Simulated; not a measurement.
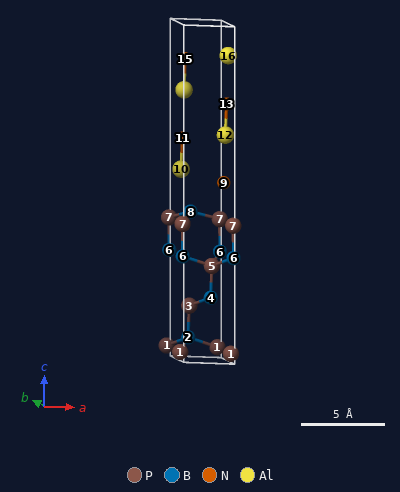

The structure (ball-and-stick view of the cell of the calculation, seen slightly off an axis; atoms are numbered from 1 in the order of the input). An atom can appear more than once, as a periodic image.

Single-point calculation, with input and output: AlBPN

- system: AlBPN (interface cell, 16 atoms in the cell)
- method: DFT, PBEsol, plane waves, PAW, no spin polarisation

The structure derives from an entry of the Crystallography Open Database. Figures and captions count atoms from 1; the log counts them from 0 in places.

Input
```yaml
crystal:
  lattice:
    - [3.1962448307, 0.0, 0.0]
    - [-1.5981224153, 2.7680292201, 0.0]
    - [0.0, 0.0, 20.692979307]
  atoms:
    - { symbol: P, position: [0.9426719352, 1.0573280648, 0.0293909223] }
    - { symbol: B, position: [0.2784449682, 0.7215550318, 0.0615962478] }
    - { symbol: P, position: [1.2932724451, 1.7067275549, 0.1560392115] }
    - { symbol: B, position: [0.6295560606, 1.3704439394, 0.1877988217] }
    - { symbol: P, position: [1.6464091031, 2.3535908969, 0.2823673464] }
    - { symbol: B, position: [0.9828300842, 2.0171699158, 0.3137817144] }
    - { symbol: P, position: [1.9792448396, 3.0207551604, 0.4098830166] }
    - { symbol: B, position: [1.3142285045, 2.6857714955, 0.4353500731] }
    - { symbol: "N", position: [1.8315451947, 3.1684548053, 0.5338181088] }
    - { symbol: Al, position: [2.166354688, 2.833645312, 0.5575512377] }
    - { symbol: "N", position: [2.188874786, 2.811125214, 0.6502789045] }
    - { symbol: Al, position: [1.8573620994, 3.1426379006, 0.675491116] }
    - { symbol: "N", position: [1.8766350284, 3.1233649716, 0.7680608368] }
    - { symbol: Al, position: [2.2127503588, 2.7872496412, 0.7937622403] }
    - { symbol: "N", position: [2.2323837213, 2.7676162787, 0.886362386] }
    - { symbol: Al, position: [1.9007695161, 3.0992304839, 0.9122045161] }
basis:
  ecutwfc: "200 eV"
  precision: f64
kpoints:
  mp_grid: { grid: [11, 11, 1] }
hamiltonian:
  xc: pbesol
scf:
  occupations: { method: gaussian, width: 0.05 }
  eigensolver: { kind: davidson }
output:
  forces: true
  eigenvalues: true
  stress: true
```

Run on 2 threads of Intel Xeon (Granite Rapids), 32 GiB of memory available, shared host.

Launched with:
```bash
dft run input.yaml --threads 2 --pin off --max-ram 5120MiB --backend cpu --events-out ev --progress --plain --runs-dir out
```

Log
```
Warning: basis.ecutwfc = 200 eV is below the records' recommended 420 eV, and the density's cutoff is lower with it unless basis.ecutrho_ratio is high enough to keep the records' density cutoff: compare with a run at a higher cutoff
Engine: dft, x86_64-unknown-linux-gnu
Pseudopotentials: kind: paw
Pseudopotential: P, paw, valence charge 5, recommended cutoff 420 eV (normal), P.paw
Pseudopotential: B, paw, valence charge 3, recommended cutoff 420 eV (normal), B.paw
Pseudopotential: N, paw, valence charge 5, recommended cutoff 420 eV (normal), N.paw
Pseudopotential: Al, paw, valence charge 3, recommended cutoff 420 eV (normal), Al.paw
Functional definition: PBEsol
  exchange = pbesol_x
  correlation = pbesol_c
Crystal: 16 atoms, lattice volume = 183.077 Å³
Basis set: ecut = 200 eV, 1211 PW (Γ), exchange–correlation on 30×30×192 points (8 copies of the dense FFT grid, shifted against one another)
Bands: 48, of which v1, the nominal top of the filled ones, is band 32 counted from 1 (31 counted from 0)
Symmetry: 2 space group operations
Space group: Cm (ITA 8), of the structure as read, at distance tolerance 5.7e-5 Å
k-points: 36 of 121 (time reversal used)
Non-local potential: P, projectors of the file, l = 0: 2, l = 1: 2, l = 2: 2
Non-local potential: B, projectors of the file, l = 0: 2, l = 1: 2, l = 2: 1
Non-local potential: N, projectors of the file, l = 0: 2, l = 1: 2, l = 2: 1
Non-local potential: Al, projectors of the file, l = 0: 2, l = 1: 2, l = 2: 1
PAW form: soft (Blöchl's): semilocal exchange-correlation on the pseudo side does not see the compensation charge
PAW frozen core: P, regenerated for the run's functional, and the local potential with it (the file was generated under x = pbe(κ = 0.804, μ = 0.2195149727645171), c = pbe(β = 0.06672455060314922))
PAW frozen core: B, regenerated for the run's functional, and the local potential with it (the file was generated under x = pbe(κ = 0.804, μ = 0.2195149727645171), c = pbe(β = 0.06672455060314922))
PAW frozen core: N, regenerated for the run's functional, and the local potential with it (the file was generated under x = pbe(κ = 0.804, μ = 0.2195149727645171), c = pbe(β = 0.06672455060314922))
PAW frozen core: Al, regenerated for the run's functional, and the local potential with it (the file was generated under x = pbe(κ = 0.804, μ = 0.2195149727645171), c = pbe(β = 0.06672455060314922))
PAW one-centre angular grid: P, 110 points (default); XC on 64 Gauss nodes
PAW one-centre angular grid: B, 110 points (default); XC on 64 Gauss nodes
PAW one-centre angular grid: N, 110 points (default); XC on 64 Gauss nodes
PAW one-centre angular grid: Al, 110 points (default); XC on 64 Gauss nodes
Initial density: superposition of atomic densities (neutral atoms: chi_scale 0, normalization atom), corrected by the library's trained network
Initial wavefunctions: pseudopotential atomic-orbital guess
Functional: x = pbesol(κ = 0.804, μ = 0.12345679012345678), c = pbesol(β = 0.046)
SCF iter   1: F=—  HF=-7177.429072 eV  |F-HF|=—  |Δ(HF+E_count)|=         —  Δρ=5.49e-2  dr2=4.77e0  ethr=1.77e-3  ⟨swp⟩=11.0  Hψ=9805  notcnv=0
preconditioner: auto → Resta (q_TF=auto, 2.290 Å⁻¹)  ε∞=4.9  [insulator: Δε(μ)=0.812 eV  Ē_g=11.096 eV  σ=0.050 eV  W_gap=1.00  n_scr=20 (ndim 8)  ℏωp=22.0 eV  f_vac=0.000  D(μ)=0.00/eV (n_scr^D=0)  ε∞_Penn≈4.9]
SCF iter   2: F=—  HF=-7176.488726 eV  |F-HF|=—  |Δ(HF+E_count)|=   9.40e-1  Δρ=2.26e-2  dr2=1.22e0  ethr=1.77e-3  ⟨swp⟩=4.6  Hψ=4729  notcnv=0  defer=2
SCF iter   3: F=—  HF=-7176.327746 eV  |F-HF|=—  |Δ(HF+E_count)|=   1.61e-1  Δρ=4.07e-3  dr2=1.63e-1  ethr=1.77e-3  ⟨swp⟩=5.0  Hψ=3925  notcnv=0  defer=18
iter 4 solved again at ethr=1.52e-5 eV; its pass at ethr=2.55e-4 eV (dr2=9.70e-3 eV) is discarded
SCF iter   4: F=—  HF=-7176.310487 eV  |F-HF|=—  |Δ(HF+E_count)|=   1.73e-2  Δρ=9.99e-4  dr2=9.73e-3  ethr=1.52e-5  ⟨swp⟩=2.4  Hψ=7489  notcnv=0  defer=6
SCF iter   5: F=—  HF=-7176.309060 eV  |F-HF|=—  |Δ(HF+E_count)|=   1.43e-3  Δρ=2.74e-4  dr2=3.92e-4  ethr=1.52e-5  ⟨swp⟩=3.0  Hψ=2605  notcnv=0
automatic band count: iteration 5 solves 37 bands in place of 48: the levels show a gap, and the empty bands left out lie too high to hold charge; the band table lists the bands solved (type scf.n_extra_bands for more)
SCF iter   6: F=—  HF=-7176.309078 eV  |F-HF|=—  |Δ(HF+E_count)|=   1.76e-5  Δρ=1.05e-4  dr2=6.38e-5  ethr=6.13e-7  ⟨swp⟩=4.5  Hψ=3425  notcnv=0  defer=7
SCF iter   7: F=—  HF=-7176.308203 eV  |F-HF|=—  |Δ(HF+E_count)|=   8.75e-4  Δρ=4.39e-5  dr2=4.72e-6  ethr=9.97e-8  ⟨swp⟩=3.1  Hψ=3222  notcnv=0  defer=1
SCF iter   8: F=—  HF=-7176.308202 eV  |F-HF|=—  |Δ(HF+E_count)|=   7.72e-7  Δρ=7.75e-6  dr2=2.69e-7  ethr=7.37e-9  ⟨swp⟩=3.4  Hψ=3219  notcnv=0  defer=1
SCF iter   9: F=-7176.308202 eV  HF=-7176.308202 eV  |F-HF|=4.08e-8  |Δ(HF+E_count)|=   2.01e-8  Δρ=2.74e-6  dr2=4.62e-8  ethr=4.20e-10  ⟨swp⟩=3.9  Hψ=3191  notcnv=0
SCF 1 converged in 9 iterations: F = -7176.308202 eV  dr2 = 4.62e-8
  Residual-converged pass: ⟨swp⟩=3.2  Hψ=3135  notcnv=0  max |occ|·‖R‖ = 6.3e-6 eV (tolerance 6.7e-6 eV)  dr2=4.54e-8  dr2_onsite=6.03e-10  max |Δocc| = 6.3e-10
  greatest PAW one-centre occupation: 0.816 electrons in one spin orbital (limit 2), on the P atom at site 6 (counted from 0), in its partial waves of l = 0
SCF converged after 9 iterations
Free energy (F): -7176.308202 eV
Harris-Foulkes:  -7176.308202 eV  (|F-HF|=4.08e-8)
Internal energy: -7176.307576 eV  (E = F + TS)
E sigma→0 (E₀):  -7176.307889 eV
Entropy (-TS):   -0.000626 eV (-0.039 meV/atom)
Fermi energy:    8.722883 eV
--- Per-component energies (eV) ---
  E_band       = 129.712252
  E_kinetic    = 1123.296515
  E_local      = -1256.244631  (includes V_loc(G=0)·N_el)
  E_nonlocal   = 375.310125
  E_hartree    = 422.813941
  E_xc         = -785.461060
  E_vxc        = -839.087234  (∫ρ·V_xc dr)
  E_paw        = -4815.624714  (= ΣΔE_a)
  E_vpaw       = -119.200111  (= ΣTr[D̂ρ^β])
  E_aug_tail   = 0.012654  (compensation charges beyond the density's cutoff)
  E_ewald      = -2240.842585
  E_core_change = 0.432179  (= ΣΔE_core)
  E_smearing   = -0.000626  (= −TS)
  E_closure    = 0.000000  (closes the sum)
  Σ components = -7176.308202   (vs F -7176.308202, Δ=0.00e0)
--- Forces (eV/Å), atoms counted from 1 ---
  atom   1  P      0.03879169    -0.02239639    -0.10875144
  atom   2  B     -0.03160887     0.01824939    -0.03092386
  atom   3  P      0.04299008    -0.02482034     0.03162799
  atom   4  B     -0.04322993     0.02495881    -0.01645709
  atom   5  P      0.03833280    -0.02213145     0.02134671
  atom   6  B     -0.03837947     0.02215840     0.04693313
  atom   7  P      0.06763701    -0.03905024    -0.18597035
  atom   8  B     -0.05415656     0.03126731     0.15679418
  atom   9  N      0.02050831    -0.01184048    -0.48203488
  atom  10  Al    -0.04941038     0.02852709    -0.09197916
  atom  11  N      0.07027183    -0.04057146     0.18929726
  atom  12  Al    -0.04539191     0.02620703    -0.14549966
  atom  13  N      0.04620473    -0.02667631     0.15164565
  atom  14  Al    -0.05919590     0.03417677    -0.16223260
  atom  15  N      0.00285395    -0.00164773     0.06405562
  atom  16  Al    -0.00624392     0.00360493     0.56225503
  max |Σ_I F_I| component: 1.07e-4 eV/Å
--- Stress (GPa, compression-positive) ---
        2.001041      -0.183820      -4.970349
       -0.183820       1.788785       2.869632
       -4.970346       2.869630       6.196511
  P = ⅓ Tr σ = 3.3288 GPa (33.288 kbar)
--- Band table (eV; the first three rows and the last of 36) ---
  k-point 0: bands = ["-8.2217", "-7.7895", "-7.2523", "-6.8064", "-6.4666", "-5.9111", "-5.0115", "-3.8095", "0.0869", "1.7096", "2.0438", "3.7538", "4.1591", "5.9335", "6.0786", "6.1264", "6.1553", "6.3415", "6.3940", "6.4353", "6.5963", "6.6446", "6.6483", "6.7950", "6.8130", "7.2045", "7.3112", "7.7930", "7.9159", "8.3338", "8.5819", "8.7055", "9.7204", "11.4995", "12.0221", "12.1675", "12.2452"]
  k-point 1: bands = ["-8.1272", "-7.6979", "-7.1564", "-6.7041", "-6.3827", "-5.7947", "-4.8811", "-3.6816", "0.2066", "1.8147", "2.1593", "3.7358", "4.1519", "5.3397", "5.6678", "5.7745", "5.9302", "6.0075", "6.0402", "6.2285", "6.2612", "6.3798", "6.5199", "6.6458", "6.7337", "6.9629", "7.0234", "7.2137", "7.6503", "7.9014", "8.2871", "8.5149", "9.9118", "11.6017", "12.0492", "12.2986", "12.4558"]
  k-point 2: bands = ["-7.8553", "-7.4378", "-6.8963", "-6.4251", "-6.1249", "-5.4271", "-4.4942", "-3.2907", "0.5265", "2.0834", "2.4493", "3.4539", "3.8224", "4.0305", "4.5759", "4.7600", "5.0126", "5.3522", "5.4408", "5.5811", "5.6624", "5.8146", "6.1050", "6.3349", "6.3650", "6.4175", "6.6436", "6.8042", "7.0785", "7.3564", "7.9039", "8.1648", "9.8939", "11.3588", "11.8215", "12.2492", "12.6707"]
  k-point 35: bands = ["-6.6049", "-6.4011", "-6.0473", "-5.8660", "-3.9561", "-3.2902", "-2.5611", "-1.5259", "-0.7621", "0.0915", "0.5621", "1.3121", "1.6261", "1.7737", "2.1905", "2.8754", "3.4312", "4.0466", "4.1242", "4.5041", "4.9368", "4.9438", "5.2120", "5.5698", "5.7155", "5.7321", "5.9422", "6.1516", "6.4630", "6.5080", "6.7523", "7.2095", "8.9273", "10.0342", "10.6869", "11.0643", "11.5522"]
```

Results in brief

| quantity | value |
| --- | --- |
| outcome | converged |
| electrons treated | 64 |
| free energy | −7176.3082 eV |
| Fermi energy | 8.723 eV |
| gap on the k-point mesh | 0.08 eV |
| largest force (length of the vector) | 0.562 eV/Å |
| wall time | 5.7 s (CPU time 11 s) |
| peak memory | 0.37 GiB |

Remarks

Settings chosen away from the usual ones: kpoints.mp_grid.grid set to [11, 11, 1] (from [9, 9, 1]); basis.ecutwfc set to 200 eV (from 420); scf.eigensolver.kind set to davidson; basis.precision set to f64. These settings are looser than, or depart from, a standard set-up, so the numbers are not reference values for this system. Warnings of the run: the cutoff is below the recommended one. So coarse a mesh can miss the band edges, so the true gap of this method can be much smaller, or zero.
